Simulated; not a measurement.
## Molecular dynamics of WNH₂ClO₂ (part 1 of 2)

WNH₂ClO₂, SMILES [NH2][W](=[O])(=[O])[Cl], computed with RKS PBE-d3bjatm/def2-SVP.

The geometry comes from this level: PBE0-D4/def2-TZVP. Figures and captions count atoms from 1; the log counts them from 0 in places.

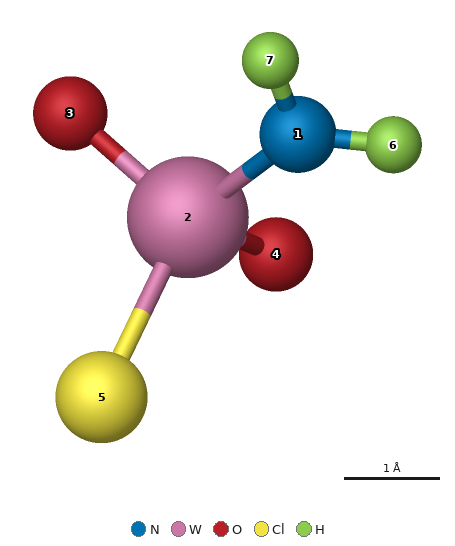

*The input geometry (ball-and-stick view, seen at a tilt; atoms are numbered from 1 in the order of the input). Sticks mark near contacts.*

Input file
```yaml
crystal:
  periodic: [false, false, false]
  atoms:
    - {symbol: N, position_ang: [-0.681015, 0.605687, 0.796485]}
    - {symbol: W, position_ang: [0.392790, -0.406970, -0.443699]}
    - {symbol: O, position_ang: [1.646258, -1.149881, 0.436019]}
    - {symbol: O, position_ang: [-0.606333, -1.584495, -1.159366]}
    - {symbol: Cl, position_ang: [1.275813, 0.935874, -2.056178]}
    - {symbol: H, position_ang: [-1.686910, 0.670027, 0.736573]}
    - {symbol: H, position_ang: [-0.340592, 0.929758, 1.690154]}
basis:
  gaussian: {orbitals: def2-SVP}
hamiltonian: {xc: {name: PBE}, dispersion: d3bjatm}
md: {timestep: 0.5 fs, n_steps: 50, ensemble: nvt_nose_hoover, temperature: 300, initial_velocities: maxwell_boltzmann, seed: 509}
```

Launched with:
```bash
dft run in.yaml --threads 4 --pin off --events-out ev --progress --plain --max-ram 10444MiB
```

Log
```
Functional definition: PBE
  name "PBE"
  cite "Perdew, Burke & Ernzerhof, Phys. Rev. Lett. 77, 3865 (1996) doi:10.1103/PhysRevLett.77.3865"
  parent pbe
  parameter kappa = 0.804
  parameter beta = 0.06672455060314922
  exchange = pbe_x(kappa = kappa, mu = beta*pi^2/3)
  correlation = pbe_c(beta = beta)
1076 factors; their error is unknown
mean field evaluation 1: about -19930.7590 eV, gradient 1.1e2 eV
mean field evaluation 2: about -19633.9980 eV, gradient 3.3e2 eV
mean field evaluation 4: about -19949.1038 eV, gradient 4.2e1 eV
mean field evaluation 8: about -19952.7270 eV, gradient 3.6e-1 eV
mean field evaluation 16: about -19952.6695 eV, gradient 3.6e-3 eV
mean field -19952.66948729 eV, -733.2470792526 hartree, gradient 3.9e-5 eV, S^2 0.000000; 0 other end points of the search recorded, 0 dependent functions left out
the calculation of the forces begins
reference -19952.66955149 eV, -733.2470816121 hartree; 28, 28 occupied and 74, 74 virtual orbitals, 1076 factors
md step     0: t =     0.00 fs  T =   300.0 K  F+E_penalty+E_count = -19952.84588197 eV  E_kin = 0.193890 eV  conserved = -19952.65199197 eV  (32 SCF iters)
these checks for a lower state are left out or cut short: starts, cluster_reference, orbital_swaps, neighbouring_geometries, increment
1076 factors; their error is unknown
mean field -19952.65903932 eV, -733.2466952968 hartree, gradient 1.5e-5 eV, S^2 0.000000; 0 other end points of the search recorded, 0 dependent functions left out
the calculation of the forces begins
reference -19952.65910350 eV, -733.2466976556 hartree; 28, 28 occupied and 74, 74 virtual orbitals, 1076 factors
md step     1: t =     0.50 fs  T =   284.1 K  F+E_penalty+E_count = -19952.83550786 eV  E_kin = 0.183641 eV  conserved = -19952.65186697 eV  (34 SCF iters, 5 dispersion substeps)
[... from here on the SCF iterations and repeated set-up lines of each step are left out, up to the last step ...]
md step     2: t =     1.00 fs  T =   272.6 K  F+E_penalty+E_count = -19952.82798456 eV  E_kin = 0.176160 eV  conserved = -19952.65182556 eV  (34 SCF iters, 5 dispersion substeps)
md step     3: t =     1.50 fs  T =   266.2 K  F+E_penalty+E_count = -19952.82394999 eV  E_kin = 0.172068 eV  conserved = -19952.65188424 eV  (34 SCF iters, 5 dispersion substeps)
md step     4: t =     2.00 fs  T =   263.8 K  F+E_penalty+E_count = -19952.82250580 eV  E_kin = 0.170502 eV  conserved = -19952.65200786 eV  (34 SCF iters, 5 dispersion substeps)
md step     5: t =     2.50 fs  T =   262.5 K  F+E_penalty+E_count = -19952.82175204 eV  E_kin = 0.169630 eV  conserved = -19952.65212977 eV  (34 SCF iters, 5 dispersion substeps)
md step     6: t =     3.00 fs  T =   259.4 K  F+E_penalty+E_count = -19952.81980181 eV  E_kin = 0.167624 eV  conserved = -19952.65218978 eV  (34 SCF iters, 5 dispersion substeps)
md step     7: t =     3.50 fs  T =   253.1 K  F+E_penalty+E_count = -19952.81570731 eV  E_kin = 0.163561 eV  conserved = -19952.65216362 eV  (34 SCF iters, 5 dispersion substeps)
md step     8: t =     4.00 fs  T =   244.2 K  F+E_penalty+E_count = -19952.80984926 eV  E_kin = 0.157804 eV  conserved = -19952.65206804 eV  (34 SCF iters, 5 dispersion substeps)
md step     9: t =     4.50 fs  T =   234.9 K  F+E_penalty+E_count = -19952.80369811 eV  E_kin = 0.151784 eV  conserved = -19952.65194540 eV  (34 SCF iters, 5 dispersion substeps)
md step    10: t =     5.00 fs  T =   228.0 K  F+E_penalty+E_count = -19952.79916394 eV  E_kin = 0.147361 eV  conserved = -19952.65184295 eV  (34 SCF iters, 5 dispersion substeps)
md step    11: t =     5.50 fs  T =   226.1 K  F+E_penalty+E_count = -19952.79785469 eV  E_kin = 0.146109 eV  conserved = -19952.65179646 eV  (34 SCF iters, 5 dispersion substeps)
md step    12: t =     6.00 fs  T =   230.1 K  F+E_penalty+E_count = -19952.80050450 eV  E_kin = 0.148746 eV  conserved = -19952.65182180 eV  (34 SCF iters, 5 dispersion substeps)
md step    13: t =     6.50 fs  T =   239.6 K  F+E_penalty+E_count = -19952.80671696 eV  E_kin = 0.154882 eV  conserved = -19952.65191242 eV  (34 SCF iters, 5 dispersion substeps)
md step    14: t =     7.00 fs  T =   252.4 K  F+E_penalty+E_count = -19952.81506658 eV  E_kin = 0.163119 eV  conserved = -19952.65204183 eV  (32 SCF iters, 5 dispersion substeps)
md step    15: t =     7.50 fs  T =   265.3 K  F+E_penalty+E_count = -19952.82352384 eV  E_kin = 0.171468 eV  conserved = -19952.65216930 eV  (34 SCF iters, 5 dispersion substeps)
md step    16: t =     8.00 fs  T =   275.4 K  F+E_penalty+E_count = -19952.83010383 eV  E_kin = 0.177987 eV  conserved = -19952.65225063 eV  (34 SCF iters, 5 dispersion substeps)
md step    17: t =     8.50 fs  T =   280.8 K  F+E_penalty+E_count = -19952.83356039 eV  E_kin = 0.181464 eV  conserved = -19952.65225320 eV  (34 SCF iters, 5 dispersion substeps)
md step    18: t =     9.00 fs  T =   281.4 K  F+E_penalty+E_count = -19952.83388211 eV  E_kin = 0.181888 eV  conserved = -19952.65217315 eV  (34 SCF iters, 5 dispersion substeps)
md step    19: t =     9.50 fs  T =   279.3 K  F+E_penalty+E_count = -19952.83233539 eV  E_kin = 0.180495 eV  conserved = -19952.65204388 eV  (34 SCF iters, 5 dispersion substeps)
md step    20: t =    10.00 fs  T =   277.3 K  F+E_penalty+E_count = -19952.83092874 eV  E_kin = 0.179228 eV  conserved = -19952.65192802 eV  (34 SCF iters, 5 dispersion substeps)
md step    21: t =    10.50 fs  T =   278.2 K  F+E_penalty+E_count = -19952.83144329 eV  E_kin = 0.179807 eV  conserved = -19952.65188823 eV  (34 SCF iters, 5 dispersion substeps)
md step    22: t =    11.00 fs  T =   282.9 K  F+E_penalty+E_count = -19952.83447983 eV  E_kin = 0.182807 eV  conserved = -19952.65195060 eV  (34 SCF iters, 5 dispersion substeps)
md step    23: t =    11.50 fs  T =   289.8 K  F+E_penalty+E_count = -19952.83906688 eV  E_kin = 0.187285 eV  conserved = -19952.65208668 eV  (34 SCF iters, 5 dispersion substeps)
md step    24: t =    12.00 fs  T =   295.8 K  F+E_penalty+E_count = -19952.84309302 eV  E_kin = 0.191195 eV  conserved = -19952.65222954 eV  (34 SCF iters, 5 dispersion substeps)
md step    25: t =    12.50 fs  T =   297.6 K  F+E_penalty+E_count = -19952.84432376 eV  E_kin = 0.192371 eV  conserved = -19952.65231286 eV  (34 SCF iters, 5 dispersion substeps)
md step    26: t =    13.00 fs  T =   293.2 K  F+E_penalty+E_count = -19952.84142280 eV  E_kin = 0.189507 eV  conserved = -19952.65230437 eV  (34 SCF iters, 5 dispersion substeps)
md step    27: t =    13.50 fs  T =   282.6 K  F+E_penalty+E_count = -19952.83446798 eV  E_kin = 0.182669 eV  conserved = -19952.65221478 eV  (34 SCF iters, 5 dispersion substeps)
md step    28: t =    14.00 fs  T =   267.9 K  F+E_penalty+E_count = -19952.82481022 eV  E_kin = 0.173169 eV  conserved = -19952.65208416 eV  (35 SCF iters, 5 dispersion substeps)
md step    29: t =    14.50 fs  T =   252.2 K  F+E_penalty+E_count = -19952.81446373 eV  E_kin = 0.162972 eV  conserved = -19952.65196089 eV  (35 SCF iters, 5 dispersion substeps)
md step    30: t =    15.00 fs  T =   238.2 K  F+E_penalty+E_count = -19952.80535022 eV  E_kin = 0.153962 eV  conserved = -19952.65188412 eV  (35 SCF iters, 5 dispersion substeps)
md step    31: t =    15.50 fs  T =   227.9 K  F+E_penalty+E_count = -19952.79867433 eV  E_kin = 0.147322 eV  conserved = -19952.65187443 eV  (34 SCF iters, 5 dispersion substeps)
md step    32: t =    16.00 fs  T =   221.6 K  F+E_penalty+E_count = -19952.79458983 eV  E_kin = 0.143208 eV  conserved = -19952.65193094 eV  (34 SCF iters, 5 dispersion substeps)
md step    33: t =    16.50 fs  T =   217.8 K  F+E_penalty+E_count = -19952.79221174 eV  E_kin = 0.140757 eV  conserved = -19952.65203238 eV  (34 SCF iters, 5 dispersion substeps)
md step    34: t =    17.00 fs  T =   214.2 K  F+E_penalty+E_count = -19952.78995741 eV  E_kin = 0.138424 eV  conserved = -19952.65214177 eV  (34 SCF iters, 5 dispersion substeps)
md step    35: t =    17.50 fs  T =   208.2 K  F+E_penalty+E_count = -19952.78613787 eV  E_kin = 0.134562 eV  conserved = -19952.65221510 eV  (34 SCF iters, 5 dispersion substeps)
md step    36: t =    18.00 fs  T =   198.2 K  F+E_penalty+E_count = -19952.77965151 eV  E_kin = 0.128108 eV  conserved = -19952.65221537 eV  (34 SCF iters, 5 dispersion substeps)
md step    37: t =    18.50 fs  T =   184.3 K  F+E_penalty+E_count = -19952.77055167 eV  E_kin = 0.119126 eV  conserved = -19952.65213012 eV  (34 SCF iters, 5 dispersion substeps)
md step    38: t =    19.00 fs  T =   168.6 K  F+E_penalty+E_count = -19952.76021785 eV  E_kin = 0.108969 eV  conserved = -19952.65198471 eV  (32 SCF iters, 5 dispersion substeps)
md step    39: t =    19.50 fs  T =   154.5 K  F+E_penalty+E_count = -19952.75093875 eV  E_kin = 0.099867 eV  conserved = -19952.65183982 eV  (34 SCF iters, 5 dispersion substeps)
md step    40: t =    20.00 fs  T =   145.4 K  F+E_penalty+E_count = -19952.74496722 eV  E_kin = 0.094002 eV  conserved = -19952.65176527 eV  (34 SCF iters, 5 dispersion substeps)
md step    41: t =    20.50 fs  T =   143.1 K  F+E_penalty+E_count = -19952.74345458 eV  E_kin = 0.092487 eV  conserved = -19952.65180038 eV  (34 SCF iters, 5 dispersion substeps)
md step    42: t =    21.00 fs  T =   146.7 K  F+E_penalty+E_count = -19952.74585786 eV  E_kin = 0.094799 eV  conserved = -19952.65192777 eV  (34 SCF iters, 5 dispersion substeps)
md step    43: t =    21.50 fs  T =   153.2 K  F+E_penalty+E_count = -19952.75020428 eV  E_kin = 0.099029 eV  conserved = -19952.65208280 eV  (34 SCF iters, 5 dispersion substeps)
md step    44: t =    22.00 fs  T =   159.1 K  F+E_penalty+E_count = -19952.75407202 eV  E_kin = 0.102831 eV  conserved = -19952.65219241 eV  (34 SCF iters, 5 dispersion substeps)
md step    45: t =    22.50 fs  T =   161.7 K  F+E_penalty+E_count = -19952.75571269 eV  E_kin = 0.104498 eV  conserved = -19952.65221381 eV  (34 SCF iters, 5 dispersion substeps)
md step    46: t =    23.00 fs  T =   160.3 K  F+E_penalty+E_count = -19952.75472948 eV  E_kin = 0.103629 eV  conserved = -19952.65214901 eV  (34 SCF iters, 5 dispersion substeps)
md step    47: t =    23.50 fs  T =   156.5 K  F+E_penalty+E_count = -19952.75207288 eV  E_kin = 0.101139 eV  conserved = -19952.65203435 eV  (34 SCF iters, 5 dispersion substeps)
md step    48: t =    24.00 fs  T =   152.8 K  F+E_penalty+E_count = -19952.74949591 eV  E_kin = 0.098730 eV  conserved = -19952.65191868 eV  (34 SCF iters, 5 dispersion substeps)
md step    49: t =    24.50 fs  T =   151.9 K  F+E_penalty+E_count = -19952.74879316 eV  E_kin = 0.098156 eV  conserved = -19952.65184474 eV  (34 SCF iters, 5 dispersion substeps)
these checks for a lower state are left out or cut short: starts, cluster_reference, orbital_swaps, neighbouring_geometries, increment
1076 factors; their error is unknown
mean field evaluation 416: about -19952.5794 eV, gradient 9.5e-4 eV
mean field -19952.57942291 eV, -733.2437694478 hartree, gradient 1.9e-5 eV, S^2 0.000000; 0 other end points of the search recorded, 0 dependent functions left out
the calculation of the forces begins
reference -19952.57948682 eV, -733.2437717966 hartree; 28, 28 occupied and 74, 74 virtual orbitals, 1076 factors
1076 factors; their error is unknown
mean field -19952.57942291 eV, -733.2437694478 hartree, gradient 1.9e-5 eV, S^2 0.000000; 1 other end points of the search recorded, 0 dependent functions left out
the calculation of the forces begins
reference -19952.57948682 eV, -733.2437717966 hartree; 28, 28 occupied and 74, 74 virtual orbitals, 1076 factors
md step    50: t =    25.00 fs  T =   155.6 K  F+E_penalty+E_count = -19952.75112170 eV  E_kin = 0.100549 eV  conserved = -19952.65183774 eV  (32 SCF iters, 5 dispersion substeps)
```

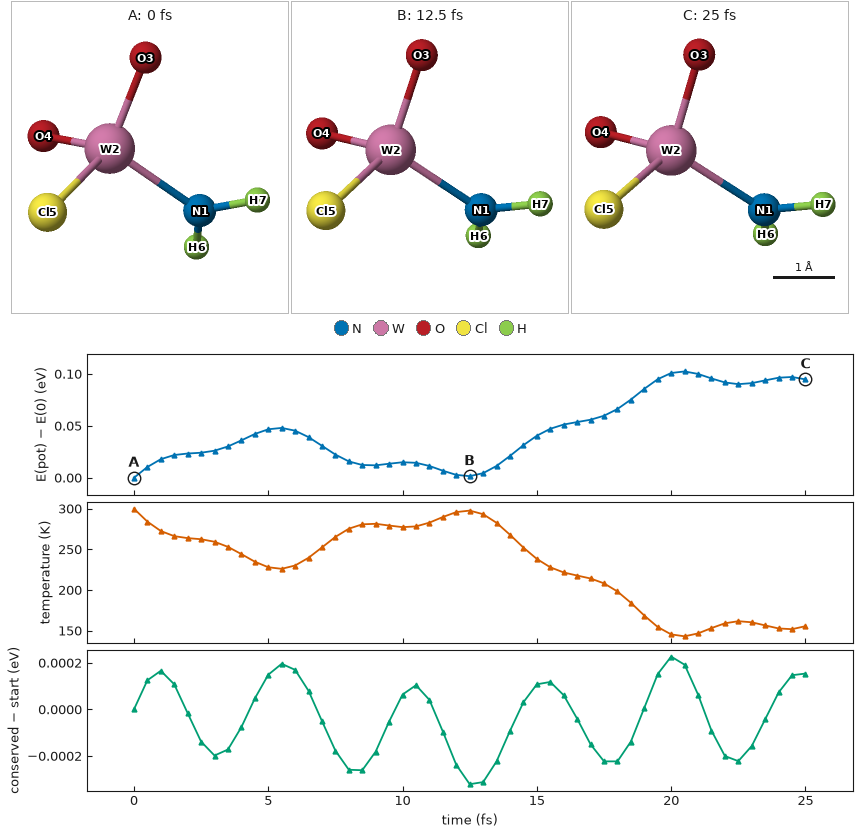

*Frames of the molecular dynamics (ball-and-stick, seen at a tilt) above the curves, on which the letters mark them.*

The trajectory kept here has 51 frames over 25 fs. The temperature starts at 300 K, ranges from 143 to 300 K and averages 197 K over the second half. The potential energy ends 0.095 eV above its first value. The conserved quantity stays within 0.00055 eV. After an unweighted best fit of the last frame on the first, the root-mean-square displacement is 0.15 Å, and H6 has moved furthest (0.24 Å).

```
Total energy: -19952.75118561 eV, -733.2500816106 hartree
Atom 0 at    -0.767528     0.549559     0.892499 Å, force    -0.306051    -0.224553     0.093589 eV/Å
Atom 1 at     0.381161    -0.380456    -0.432133 Å, force    -0.216771    -1.982404    -0.188098 eV/Å
Atom 2 at     1.689206    -1.224140     0.343578 Å, force    -0.601840     0.838789    -0.075686 eV/Å
Atom 3 at    -0.547564    -1.650972    -1.194529 Å, force     0.427613     1.338957     0.653332 eV/Å
Atom 4 at     1.329357     0.890381    -2.105793 Å, force    -0.129383     0.128978     0.143696 eV/Å
Atom 5 at    -1.802599     0.386791     0.992808 Å, force     1.007992     0.193810    -0.174061 eV/Å
Atom 6 at    -0.399404     0.990895     1.760518 Å, force    -0.181561    -0.293577    -0.452772 eV/Å
Dipole moment:    -0.463493     0.605315     0.524351 e Å
```

Trajectory as extended XYZ (Å, eV, eV/Å), 28 of the 51 frames kept, from step=0 to step=50
```
7
Properties=species:S:1:pos:R:3:forces:R:3 step=0 time_fs=0.0 energy=-19952.84588 temperature=300.0
N    -0.6810    0.6057    0.7965    0.1910  -0.0860  -0.2460
W     0.3928   -0.4070   -0.4437   -0.0698   1.0918  -0.1987
O     1.6463   -1.1499    0.4360    0.9781  -0.6514   0.7296
O    -0.6063   -1.5845   -1.1594   -0.8013  -0.9949  -0.5310
Cl    1.2758    0.9359   -2.0562    0.2166   0.3107  -0.3906
H    -1.6869    0.6700    0.7366   -0.7173   0.0762  -0.0075
H    -0.3406    0.9298    1.6902    0.2027   0.2537   0.6442
7
Properties=species:S:1:pos:R:3:forces:R:3 step=2 time_fs=1.0 energy=-19952.82798 temperature=272.6
N    -0.6814    0.6018    0.7972    0.4183  -0.0224  -0.0984
W     0.3919   -0.4059   -0.4431    0.0840   1.2800  -0.2199
O     1.6450   -1.1524    0.4293    1.0994  -0.7059   0.8174
O    -0.5987   -1.5833   -1.1583   -0.9988  -1.1957  -0.6550
Cl    1.2775    0.9330   -2.0572    0.2185   0.3266  -0.3987
H    -1.6826    0.6468    0.7447   -1.0217   0.0877  -0.0272
H    -0.3450    0.9337    1.6911    0.2002   0.2297   0.5817
7
Properties=species:S:1:pos:R:3:forces:R:3 step=4 time_fs=2.0 energy=-19952.82251 temperature=263.8
N    -0.6815    0.5980    0.7978    0.2606   0.1562   0.2533
W     0.3911   -0.4048   -0.4425    0.2417   1.4020  -0.2323
O     1.6444   -1.1553    0.4231    1.1800  -0.7333   0.8749
O    -0.5916   -1.5828   -1.1576   -1.1618  -1.3557  -0.7570
Cl    1.2792    0.9302   -2.0583    0.2191   0.3414  -0.4046
H    -1.6877    0.6245    0.7525   -0.8366   0.0766  -0.0119
H    -0.3475    0.9398    1.6974    0.0970   0.1129   0.2775
7
Properties=species:S:1:pos:R:3:forces:R:3 step=6 time_fs=3.0 energy=-19952.81980 temperature=259.4
N    -0.6814    0.5942    0.7986   -0.2266   0.3657   0.6670
W     0.3902   -0.4036   -0.4420    0.3963   1.4470  -0.2374
O     1.6445   -1.1587    0.4174    1.2146  -0.7301   0.8995
O    -0.5852   -1.5831   -1.1574   -1.2820  -1.4642  -0.8305
Cl    1.2810    0.9275   -2.0596    0.2180   0.3543  -0.4075
H    -1.7007    0.6028    0.7602   -0.2767   0.0696   0.0201
H    -0.3492    0.9470    1.7063   -0.0436  -0.0423  -0.1113
```

Run time: a run of the calculation behind this (7 atoms in its input) took 33 s of wall time on 4 threads of Intel Xeon 6975P-C. The host was shared with other jobs. The program was a development build.
